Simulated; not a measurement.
# EuBi2BrO4: which magnetic order is lowest

Wanted: the moments of EuBi2BrO4 and the energy of each order that was tried.

Main program and level: unnamed code; LDA with U = 3.6 eV on Eu f; plane-wave spin-polarised DFT, collinear, default PAW files, self-consistent single point.

**1. The starting structure**

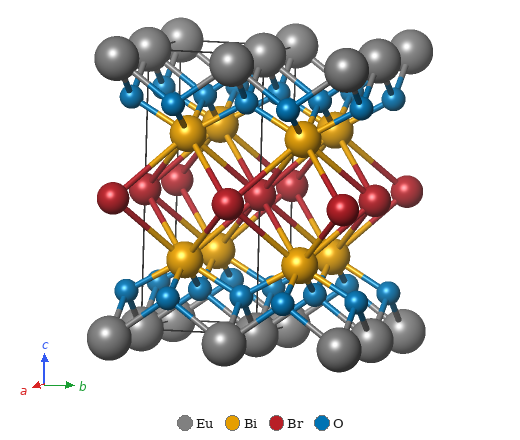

The cell as given, slightly off an axis (europium grey, bismuth orange, bromine red, oxygen blue). 2×2×1 cells are drawn. Some periodic images of atoms are drawn too.

**2. Order 1, typed as ferro +**

The first start has every moment pointing the same way.

input.yaml

```yaml
crystal:
  lattice:
    - [3.9012, 0.0, 0.0]
    - [0.0, 3.9012, 0.0]
    - [0.0, 0.0, 9.179]
  atoms:
    - { symbol: Eu, position: [0.0, 0.0, 0.0], spin: 7.0 }
    - { symbol: Bi, position: [0.5, 0.5, 0.7257] }
    - { symbol: Bi, position: [0.5, 0.5, 0.2743] }
    - { symbol: Br, position: [0.0, 0.0, 0.5] }
    - { symbol: O, position: [0.5, 0.0, 0.847] }
    - { symbol: O, position: [0.0, 0.5, 0.847] }
    - { symbol: O, position: [0.5, 0.0, 0.153] }
    - { symbol: O, position: [0.0, 0.5, 0.153] }
magnetization:
  spin_polarized: true
kpoints:
  mp_grid: { grid: [8, 8, 4] }
hamiltonian:
  xc: lda
  hubbard:
    sites: [{ species: Eu, l: f, u_eff: 3.6 }]
    projectors: ortho-atomic
scf:
  occupations: { method: fermi_dirac, width: 0.1 }
  lower_state_search: "off"
checkpoint:
  write: ground.run
  compress: false
  write_wavefunctions: false
  write_every: 100000
output:
  write_density: true
  write_potential: true
  elf: true
  volumetric_format: npy
```

Run with:

```sh
dft run input.yaml --threads 4 --pin off --max-ram 8192MiB --backend cpu --events-out ev --progress --plain --runs-dir out
```

Numbers of over 12 decimals in the logs are rounded to 6 here.

Log:

```text
Engine: dft, aarch64-unknown-linux-gnu
Pseudopotentials: kind: paw
Pseudopotential: Eu, paw, valence charge 17, recommended cutoff 420 eV (normal), Eu.paw
Pseudopotential: Bi, paw, valence charge 15, recommended cutoff 420 eV (normal), Bi.paw
Pseudopotential: Br, paw, valence charge 7, recommended cutoff 420 eV (normal), Br.paw
Pseudopotential: O, paw, valence charge 6, recommended cutoff 420 eV (normal), O.paw
Functional definition: SPW92
  exchange = slater_x
  correlation = pw_c
Crystal: 8 atoms, lattice volume = 139.699 Å³
Basis set: ecut = 420 eV, 2719 PW (Γ)
Bands: 51, of which v1, the nominal top of the filled ones, is band 39 counted from 1 (38 counted from 0)
Symmetry: 16 space group operations
Space group: P4/mmm (ITA 123), of the structure as read, at distance tolerance 5.2e-5 Å
Magnetic group: BNS 123.339 (UNI 999), of the structure as read, at distance tolerance 5.2e-5 Å
k-points: 45 of 256
Non-local potential: Eu, projectors of the file, l = 0: 3, l = 1: 2, l = 2: 2, l = 3: 3
Non-local potential: Bi, projectors of the file, l = 0: 2, l = 1: 2, l = 2: 2, l = 3: 2
Non-local potential: Br, projectors of the file, l = 0: 2, l = 1: 2, l = 2: 2
Non-local potential: O, projectors of the file, l = 0: 2, l = 1: 2, l = 2: 1
PAW form: soft (Blöchl's): semilocal exchange-correlation on the pseudo side does not see the compensation charge
PAW frozen core: Eu, regenerated for the run's functional, and the local potential with it (the file was generated under x = pbe(κ = 0.804, μ = 0.219515), c = pbe(β = 0.066725))
PAW frozen core: Bi, regenerated for the run's functional, and the local potential with it (the file was generated under x = pbe(κ = 0.804, μ = 0.219515), c = pbe(β = 0.066725))
PAW frozen core: Br, regenerated for the run's functional, and the local potential with it (the file was generated under x = pbe(κ = 0.804, μ = 0.219515), c = pbe(β = 0.066725))
PAW frozen core: O, regenerated for the run's functional, and the local potential with it (the file was generated under x = pbe(κ = 0.804, μ = 0.219515), c = pbe(β = 0.066725))
PAW one-centre angular grid: Eu, 590 points (default); XC on 64 Gauss nodes
PAW one-centre angular grid: Bi, 590 points (default); XC on 64 Gauss nodes
PAW one-centre angular grid: Br, 110 points (default); XC on 64 Gauss nodes
PAW one-centre angular grid: O, 110 points (default); XC on 64 Gauss nodes
Initial density: superposition of atomic densities (chi_scale 0.1, normalization cell, long waves kept whole (reshape's long-wave potential 2.12 eV rms))
Starting moments: Σ|m| = 7 μB on 1 of 8 sites
Initial wavefunctions: pseudopotential atomic-orbital guess
Functional: x = slater, c = lda
SCF iter   1: F=—  HF=-37659.097878 eV  |F-HF|=—  |Δ(HF+E_count)|=         —  Δρ=1.37e-1 (↑1.23e-1 ↓1.37e-1)  dr2=1.40e2  dr2_m=3.71e0  M=3.745 μB ∫|m|=4.046 μB  β_m=0.30  ethr=3.10e-3  ⟨swp⟩=10.4  Hψ=22840  notcnv=0
preconditioner: auto → Kerker (q_TF=auto, 2.476 Å⁻¹)  [metal: Δε(μ)=0.001 eV  Ē_g=16.926 eV  σ=0.100 eV  W_gap=0.00  n_scr=38 (ndim 8)  ℏωp=27.4 eV  f_vac=0.000  D(μ)=16.90/eV (n_scr^D=228)]
spin=Collinear: Kerker preconditioning applied to the charge; magnetization (m = ρ↑ − ρ↓) channel mixes plain (no charge-response kernel on spin).
SCF iter   2: F=—  HF=-37664.414651 eV  |F-HF|=—  |Δ(HF+E_count)|=    5.32e0  Δρ=2.25e-1 (↑2.25e-1 ↓5.41e-2)  dr2=5.03e1  dr2_m=2.14e1  M=6.432 μB ∫|m|=6.437 μB  β_m=1.00  ethr=3.10e-3  ⟨swp⟩=5.1  Hψ=12459  notcnv=0  defer=100
SCF iter   3: F=—  HF=-37656.379647 eV  |F-HF|=—  |Δ(HF+E_count)|=    8.04e0  Δρ=7.31e-2 (↑7.31e-2 ↓4.87e-2)  dr2=6.18e0  dr2_m=4.31e0  M=6.003 μB ∫|m|=6.663 μB  β_m=1.00  ethr=3.10e-3  ⟨swp⟩=3.9  Hψ=11171  notcnv=0  defer=173
SCF iter   4: F=—  HF=-37654.294873 eV  |F-HF|=—  |Δ(HF+E_count)|=    2.08e0  Δρ=3.00e-2 (↑3.00e-2 ↓1.03e-2)  dr2=6.33e0  dr2_m=1.86e-1  M=5.882 μB ∫|m|=6.175 μB  β_m=0.30  ethr=3.10e-3  ⟨swp⟩=3.5  Hψ=10131  notcnv=0  defer=429
SCF iter   5: F=—  HF=-37655.733028 eV  |F-HF|=—  |Δ(HF+E_count)|=    1.44e0  Δρ=2.78e-2 (↑2.78e-2 ↓1.06e-2)  dr2=3.56e0  dr2_m=1.25e-1  M=5.914 μB ∫|m|=6.181 μB  β_m=0.30  ethr=3.10e-3  ⟨swp⟩=4.3  Hψ=9279  notcnv=0  defer=374
Mixer restart at iter 5: flushing history
spin-set hold released at iteration 5 (site moments contracting): the magnetisation degrees of freedom join the quasi-Newton model from the next iteration; the mixer history was flushed
SCF iter   6: F=—  HF=-37655.983430 eV  |F-HF|=—  |Δ(HF+E_count)|=   2.50e-1  Δρ=7.26e-3 (↑5.40e-3 ↓7.26e-3)  dr2=1.23e0  dr2_m=9.27e-3  M=6.000 μB ∫|m|=6.350 μB  β_m=0.43  ethr=3.10e-3  ⟨swp⟩=3.7  Hψ=8652  notcnv=0  defer=344
SCF iter   7: F=—  HF=-37656.471256 eV  |F-HF|=—  |Δ(HF+E_count)|=   4.88e-1  Δρ=5.21e-3 (↑5.21e-3 ↓4.22e-3)  dr2=8.91e-1  dr2_m=3.63e-3  M=6.000 μB ∫|m|=6.298 μB  β_m=0.58  ethr=1.57e-3  ⟨swp⟩=2.3  Hψ=4939  notcnv=0  defer=340
SCF iter   8: F=—  HF=-37656.557335 eV  |F-HF|=—  |Δ(HF+E_count)|=   8.61e-2  Δρ=4.60e-3 (↑4.60e-3 ↓2.44e-3)  dr2=4.98e-1  dr2_m=6.98e-3  M=6.000 μB ∫|m|=6.248 μB  β_m=0.74  ethr=1.14e-3  ⟨swp⟩=2.9  Hψ=5651  notcnv=0  defer=361
SCF iter   9: F=—  HF=-37656.504759 eV  |F-HF|=—  |Δ(HF+E_count)|=   5.26e-2  Δρ=3.50e-3 (↑3.50e-3 ↓2.41e-3)  dr2=2.04e-1  dr2_m=1.70e-3  M=6.000 μB ∫|m|=6.246 μB  β_m=0.76  ethr=6.39e-4  ⟨swp⟩=2.7  Hψ=5831  notcnv=0  defer=386
SCF iter  10: F=—  HF=-37656.466765 eV  |F-HF|=—  |Δ(HF+E_count)|=   3.80e-2  Δρ=2.99e-3 (↑2.99e-3 ↓1.09e-3)  dr2=4.18e-2  dr2_m=1.99e-3  M=6.001 μB ∫|m|=6.301 μB  β_m=0.87  ethr=2.62e-4  ⟨swp⟩=4.0  Hψ=9059  notcnv=0  defer=285
SCF iter  11: F=—  HF=-37656.460412 eV  |F-HF|=—  |Δ(HF+E_count)|=   6.35e-3  Δρ=9.58e-4 (↑9.58e-4 ↓3.74e-4)  dr2=2.96e-3  dr2_m=2.99e-4  M=6.001 μB ∫|m|=6.315 μB  β_m=0.94  ethr=5.36e-5  ⟨swp⟩=2.5  Hψ=7000  notcnv=0  defer=272
SCF iter  12: F=—  HF=-37656.459638 eV  |F-HF|=—  |Δ(HF+E_count)|=   7.74e-4  Δρ=2.73e-4 (↑2.73e-4 ↓1.37e-4)  dr2=2.70e-4  dr2_m=1.61e-5  M=6.001 μB ∫|m|=6.306 μB  β_m=0.97  ethr=3.79e-6  ⟨swp⟩=2.5  Hψ=8304  notcnv=0  defer=266
SCF iter  13: F=—  HF=-37656.459661 eV  |F-HF|=—  |Δ(HF+E_count)|=   2.29e-5  Δρ=8.74e-5 (↑8.74e-5 ↓4.33e-5)  dr2=4.63e-5  dr2_m=2.24e-6  M=6.001 μB ∫|m|=6.300 μB  β_m=0.98  ethr=3.46e-7  ⟨swp⟩=2.0  Hψ=7937  notcnv=0  defer=266
SCF iter  14: F=—  HF=-37656.459649 eV  |F-HF|=—  |Δ(HF+E_count)|=   1.18e-5  Δρ=4.01e-5 (↑4.01e-5 ↓1.97e-5)  dr2=7.71e-6  dr2_m=3.23e-7  M=6.001 μB ∫|m|=6.302 μB  β_m=0.99  ethr=5.93e-8  ⟨swp⟩=2.3  Hψ=6561  notcnv=0  defer=268
SCF iter  15: F=—  HF=-37656.459648 eV  |F-HF|=—  |Δ(HF+E_count)|=   1.18e-6  Δρ=1.14e-5 (↑1.14e-5 ↓8.03e-6)  dr2=1.19e-6  dr2_m=2.29e-8  M=6.001 μB ∫|m|=6.302 μB  β_m=1.00  ethr=9.88e-9  ⟨swp⟩=2.1  Hψ=6398  notcnv=0  defer=268
SCF iter  16: F=—  HF=-37656.459648 eV  |F-HF|=—  |Δ(HF+E_count)|=   2.73e-7  Δρ=3.49e-6 (↑3.49e-6 ↓3.24e-6)  dr2=1.35e-7  dr2_m=2.60e-10  M=6.001 μB ∫|m|=6.302 μB  β_m=0.99  ethr=1.53e-9  ⟨swp⟩=2.0  Hψ=7728  notcnv=0  defer=268
SCF iter  17: F=-37656.459648 eV  HF=-37656.459648 eV  |F-HF|=1.09e-8  |Δ(HF+E_count)|=   4.18e-8  Δρ=1.83e-6 (↑1.83e-6 ↓1.07e-6)  dr2=2.03e-8  dr2_m=4.68e-10  M=6.001 μB ∫|m|=6.302 μB  ethr=1.28e-10  ⟨swp⟩=12.3  Hψ=18771  notcnv=0
SCF 1 converged in 17 iterations: F = -37656.459648 eV  dr2 = 2.03e-8
  greatest PAW one-centre occupation: 1.000 electrons in one spin orbital (limit 2), on the Eu atom at site 0 (counted from 0), in its partial waves of l = 0
SCF converged after 17 iterations
Magnetization: 6.0011 μB (42.0005 up, 35.9995 down)
Absolute magnetization: 6.3021 μB (∫|ρ↑−ρ↓|, with the PAW one-centre terms)
Spin contamination: 0.0567 ħ² per cell (⟨S²⟩ above its minimum at these occupations)
Per-site moments (μB) at R_I (Å): [(5.959757, 0.991472), (0.000513009, 0.926476), (0.000513009, 0.926476), (-0.00359668, 1.423073), (-0.034015, 0.926476), (-0.034015, 0.926476), (-0.034015, 0.926476), (-0.034015, 0.926476)]
Free energy (F): -37656.459648 eV
Harris-Foulkes:  -37656.459648 eV  (|F-HF|=1.09e-8)
Internal energy: -37656.456675 eV  (E = F + TS)
E sigma→0 (E₀):  -37656.458161 eV
Entropy (-TS):   -0.002973 eV (-0.372 meV/atom)
Fermi energy:    9.330948 eV
--- Per-component energies (eV) ---
  E_band       = -201.638939
  E_kinetic    = 1804.113221
  E_local      = -7835.946902  (includes V_loc(G=0)·N_el)
  E_nonlocal   = 1846.199266
  E_hartree    = 2957.937230
  E_xc         = -1039.012302
  E_vxc        = -983.571021  (∫ρ·V_xc dr)
  E_hubbard    = 0.404314  (on-site DFT+U / exact-exchange correction)
  E_vhub       = -10.429746  (the Hubbard potential's part of the band-sum identity)
  E_paw        = -29623.330589  (= ΣΔE_a)
  E_vpaw       = -937.887716  (= ΣTr[D̂ρ^β])
  E_aug_tail   = 0.008894  (compensation charges beyond the density's cutoff)
  E_ewald      = -5768.549123
  E_core_change = 1.719316  (= ΣΔE_core)
  E_smearing   = -0.002973  (= −TS)
  E_closure    = -0.000000  (closes the sum)
  Σ components = -37656.459648   (vs F -37656.459648, Δ=0.00e0)
--- Band table (eV; the first three rows and the last of 90) ---
  k-point 0 ↑: bands = [... 35 lower, 7.6189, 7.6888, 7.6888, 7.7533, 8.5887, 8.5887, 8.7402, 9.9785, ... 8 higher]
  k-point 1 ↑: bands = [... 35 lower, 7.5524, 7.7376, 7.7376, 7.7495, 8.5863, 8.5863, 8.6249, 9.9773, ... 8 higher]
  k-point 2 ↑: bands = [... 35 lower, 7.5081, 7.7462, 7.7634, 7.7634, 8.5208, 8.5836, 8.5836, 9.9762, ... 8 higher]
  k-point 44 ↓: bands = [... 35 lower, 8.5239, 12.3535, 12.3535, 13.5518, 13.9618, 13.9618, 13.9828, 14.0141, ... 8 higher]
Occupation matrices written to <dir>
```

Run time: 24 s. Hardware: 4 threads of Arm Neoverse V1, shared host; peak memory 0.9 GiB; 89 s of CPU time.

Site moment by atom:

```csv
atom,site moment (μB)
Eu1,5.96
Bi2,0.00
Bi3,0.00
Br4,0.00
O5,-0.03
O6,-0.03
O7,-0.03
O8,-0.03
```

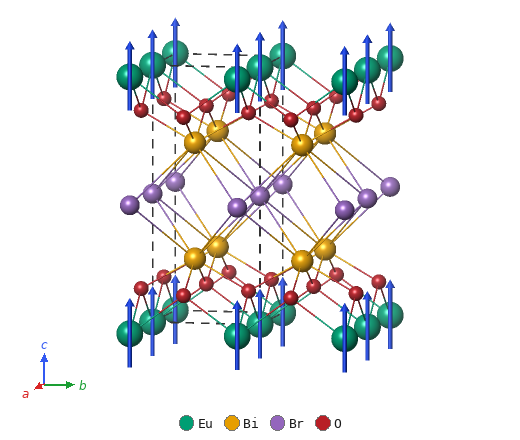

Site moment as arrows, the longest 5.96 μB. Up and down stand for the sign. Arrows give size and sign along the axis of quantisation, drawn up and down the page. 2×2×1 cells are drawn. Some periodic images of atoms are drawn too.

The run ends ferromagnetic, with moments up to 5.96 μB.

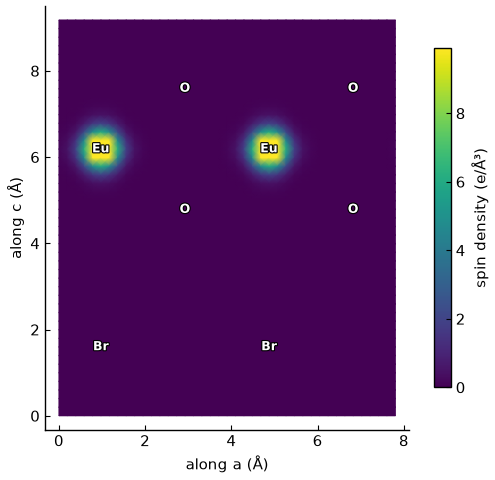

Spin density in the ac plane at fractional y = 0.000, with atoms of Eu and Br and O within 0.2 Å of it. The map starts off the cell's origin, so that atoms lie inside it.

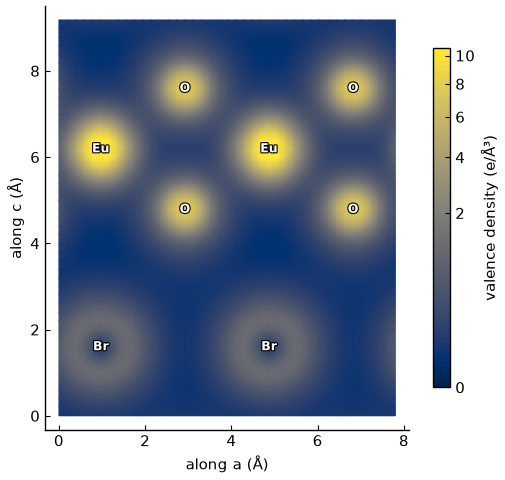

Valence density in the ac plane at fractional y = 0.000, with atoms of Eu and Br and O within 0.2 Å of it. It is the smooth field of the valence electrons, not physical close to the nuclei. The map starts off the cell's origin, so that atoms lie inside it. The colour scale is stretched toward low values.

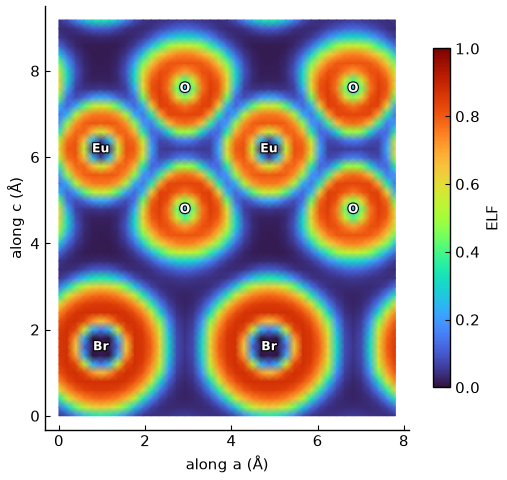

ELF in the ac plane at fractional y = 0.000, with atoms of Eu and Br and O within 0.2 Å of it. It is the smooth field of the valence electrons, not physical close to the nuclei. The map starts off the cell's origin, so that atoms lie inside it.

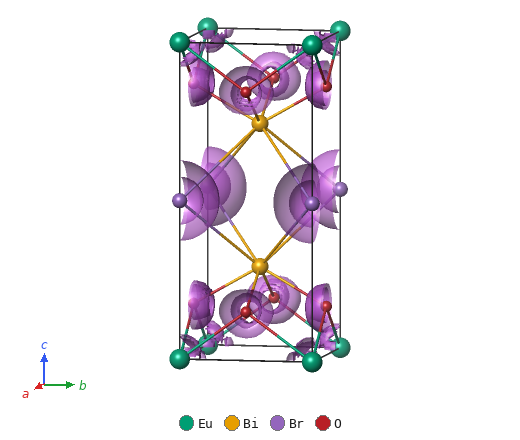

Surface of ELF = 0.8.

**3. Run 2 (antiferro q=(1/2,1/2,0) +−)**

Wavevectors q are in fractions of the reciprocal vectors of the first cell as typed.

Opposed moments come next; the k mesh has the same density, so that energies compare.

The cell is doubled to 16 atoms to hold this order.

input.yaml, the sections that differ from step 2:

```yaml
crystal:
  lattice:
    - [7.8024, 0.0, 0.0]
    - [3.9012, 3.9012, 0.0]
    - [0.0, 0.0, 9.179]
  atoms:
    - { symbol: Eu, position: [0.0, 0.0, 0.0], spin: 7.0 }
    - { symbol: Eu, position: [0.5, 0.0, 0.0], spin: -7.0 }
    - { symbol: Bi, position: [0.0, 0.5, 0.7257] }
    - { symbol: Bi, position: [0.5, 0.5, 0.7257] }
    - { symbol: Bi, position: [0.0, 0.5, 0.2743] }
    - { symbol: Bi, position: [0.5, 0.5, 0.2743] }
    - { symbol: Br, position: [0.0, 0.0, 0.5] }
    - { symbol: Br, position: [0.5, 0.0, 0.5] }
    - { symbol: O, position: [0.25, 0.0, 0.847] }
    - { symbol: O, position: [0.75, 0.0, 0.847] }
    - { symbol: O, position: [0.75, 0.5, 0.847] }
    - { symbol: O, position: [0.25, 0.5, 0.847] }
    - { symbol: O, position: [0.25, 0.0, 0.153] }
    - { symbol: O, position: [0.75, 0.0, 0.153] }
    - { symbol: O, position: [0.75, 0.5, 0.153] }
    - { symbol: O, position: [0.25, 0.5, 0.153] }
kpoints:
  mp_grid: { grid: [4, 8, 4] }
# magnetization, hamiltonian, scf, checkpoint: as in step 2
# output: removed
```

Log:

```text
[...]
Crystal: 16 atoms, lattice volume = 279.397 Å³
Basis set: ecut = 420 eV, 5395 PW (Γ)
Bands: 102, of which v1, the nominal top of the filled ones, is band 78 counted from 1 (77 counted from 0)
Symmetry: 16 space group operations
[...]
k-points: 27 of 128
[...]
Starting moments: Σ|m| = 14 μB on 2 of 16 sites
Starting magnetic order: antiferromagnet; a translation exchanges its spin sublattices: spin-degenerate at every k-point
[...]
SCF iter   1: F=—  HF=-75318.322425 eV  |F-HF|=—  |Δ(HF+E_count)|=         —  Δρ=1.31e-1 (↑1.31e-1 ↓1.31e-1)  dr2=2.86e2  dr2_m=7.22e0  M=0.000 μB ∫|m|=7.551 μB  β_m=0.30  ethr=3.10e-3  ⟨swp⟩=8.7  Hψ=13906  notcnv=0  defer=62
[...]
SCF iter  17: F=-75312.925190 eV  HF=-75312.925190 eV  |F-HF|=3.84e-8  |Δ(HF+E_count)|=   9.42e-8  Δρ=1.39e-6 (↑1.39e-6 ↓1.39e-6)  dr2=5.87e-8  dr2_m=2.70e-11  M=0.000 μB ∫|m|=12.479 μB  ethr=6.41e-11  ⟨swp⟩=14.1  Hψ=15083  notcnv=0
SCF 1 converged in 17 iterations: F = -75312.925190 eV  dr2 = 5.87e-8
[...]
SCF converged after 17 iterations
Magnetization: 0.0000 μB (78.0000 up, 78.0000 down)
Absolute magnetization: 12.4869 μB (∫|ρ↑−ρ↓|, with the PAW one-centre terms)
[...]
Per-site moments (μB) at R_I (Å): [(5.962059, 0.991472), (-5.962059, 0.991472), (-4.2657185547115566e-17, 0.926476), (-2.676166723803878e-17, 0.926476), (-1.3165391119757503e-16, 0.926476), (-1.3897485873331488e-17, 0.926476), (0.00496078, 1.423073), (-0.00496078, 1.423073), (1.99423818722684e-16, 0.926476), (-1.9736811773617335e-16, 0.926476), (1.539265885720919e-16, 0.926476), (-9.713865408006126e-17, 0.926476), (-1.5936460874945534e-16, 0.926476), (7.114894653124269e-17, 0.926476), (2.1193712475400218e-16, 0.926476), (2.844784307027454e-17, 0.926476)]
Free energy (F): -75312.925190 eV
[...]
Internal energy: -75312.919988 eV  (E = F + TS)
E sigma→0 (E₀):  -75312.922589 eV
Entropy (-TS):   -0.005202 eV (-0.325 meV/atom)
Fermi energy:    9.327226 eV
[...]
Occupation matrices written to <dir>
```

Run time: 25 s. Hardware: 4 threads; peak memory 1.8 GiB.

Site moment by atom:

```
atom  site moment (μB)
 Eu1              5.96
 Eu2             -5.96
 Bi3              0.00
 Bi4              0.00
 Bi5              0.00
 Bi6              0.00
 Br7              0.00
 Br8              0.00
  O9              0.00
 O10              0.00
 O11              0.00
 O12              0.00
 O13              0.00
 O14              0.00
 O15              0.00
 O16              0.00
```

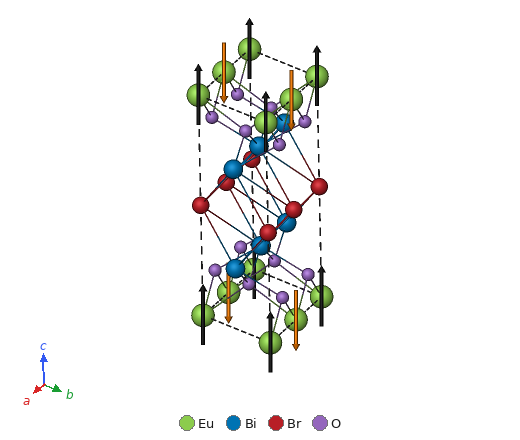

Site moment as arrows, the longest 5.96 μB. Up and down stand for the sign. Arrows give size and sign along the axis of quantisation, drawn up and down the page. The two directions have two colours. Some periodic images of atoms are drawn too.

The run ends antiferromagnetic, with moments up to 5.96 μB, 0.368 meV an atom below the first run in free energy.

[end of part 1 of 2]

[Logs and program files are shortened in this print: banners, set-up blocks, solver, clock and traceback lines can be left out without a mark of their own.]

[Logs are printed without paths, hosts, clocks, repeated set-up lines and the standing remarks that a program may print on its own settings, such as how far it seeks lower states.]

[Hosts, paths, dates, database ids (printed as entryN), source tags and the programs' standing remarks are cut or masked in the printed files.]

[Where a cell is said to come from a database of computed structures, the database is the Materials Project.]
